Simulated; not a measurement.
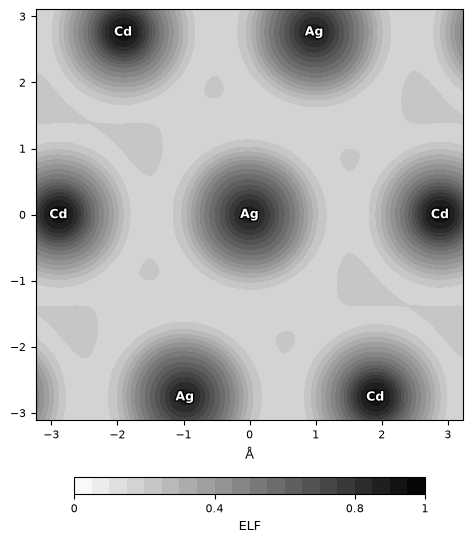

*CdAg. ELF on the (111) plane of the conventional cell.*

Space group Cmmm; a structure from a database of computed crystals, not necessarily the ambient phase; computed pressure about −7 GPa in this cell; computed without spin polarisation.

Computed with an electronic-structure code, DFT LDA, scalar-relativistic, plane waves, PAW.

Core electrons are frozen (PAW), and the valence fields are smoothed inside the atomic spheres.

What do the fields say about this system?

Answer.
- The plane passes through Cd and Ag nuclei.
- Cd–Ag (2.89 Å): the ELF is about 0.20 at the midpoint: no shared electron pair shows on this line.
- Cd–Cd (2.93 Å): the ELF is about 0.20 at the midpoint (no localised pair shows between them).
- Ag–Ag (2.93 Å): the ELF is about 0.15 at the midpoint (no localised pair shows between them).
- The features right at Cd and Ag lie inside the PAW spheres, where the map follows smoothed inner orbitals and isn't to be read closely.

Does the calculation give a band gap?

Answer. It is gapless in this calculation (a metal or semimetal).

Run time: the LDA single point behind this (2 atoms in its input) needed 32 s of wall time on one thread (processor not recorded). The command was `dft run input.yaml --threads 1 --pin off --max-ram 1228MiB --backend cpu --events-out ev --progress --plain --runs-dir out`. The program was a development build.
